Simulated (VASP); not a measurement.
# Atomic motion in the optical modes of SnS

Herzenbergite (SnS, space group Pnma, No. 62). The arrows show how the atoms move in three of the vibrations at the zone centre; half a period later all arrows turn round. Modes computed with PBEsol+D3(BJ) in VASP (2 × 6 × 6 k-points), at the computed lattice constants.

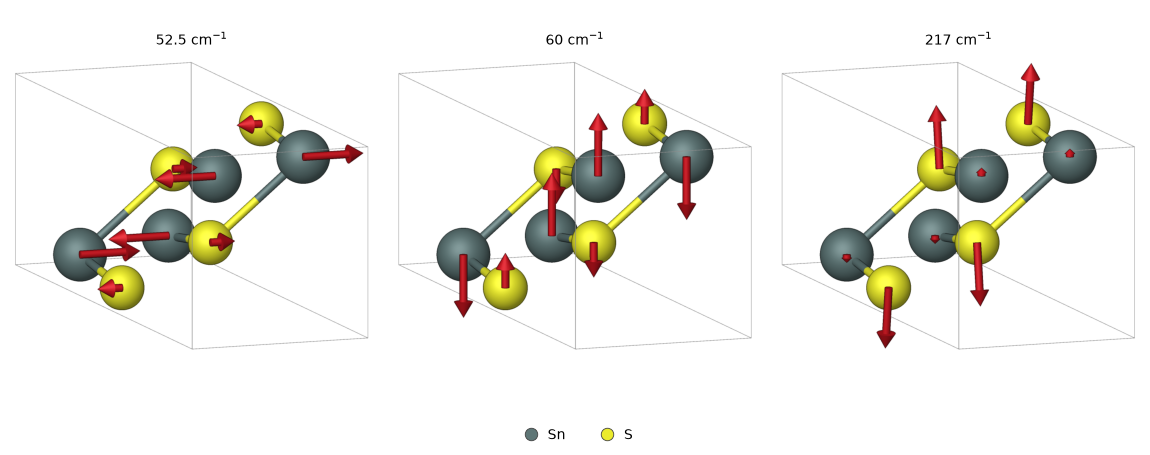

- The mode at 52.5 cm⁻¹: Sn has 96 % of the kinetic energy.
- The mode at 60 cm⁻¹: Sn has 92 % of the kinetic energy.
- The mode at 217 cm⁻¹: S has 94 % of the kinetic energy.

The run (VASP, finite displacements, PBEsol+D3(BJ), SnS, 8 atoms, k-mesh 2×6×6, cutoff 450 eV) took 2.8 min on 8 MPI ranks of Intel Xeon 6975P-C (Granite Rapids), shared host.
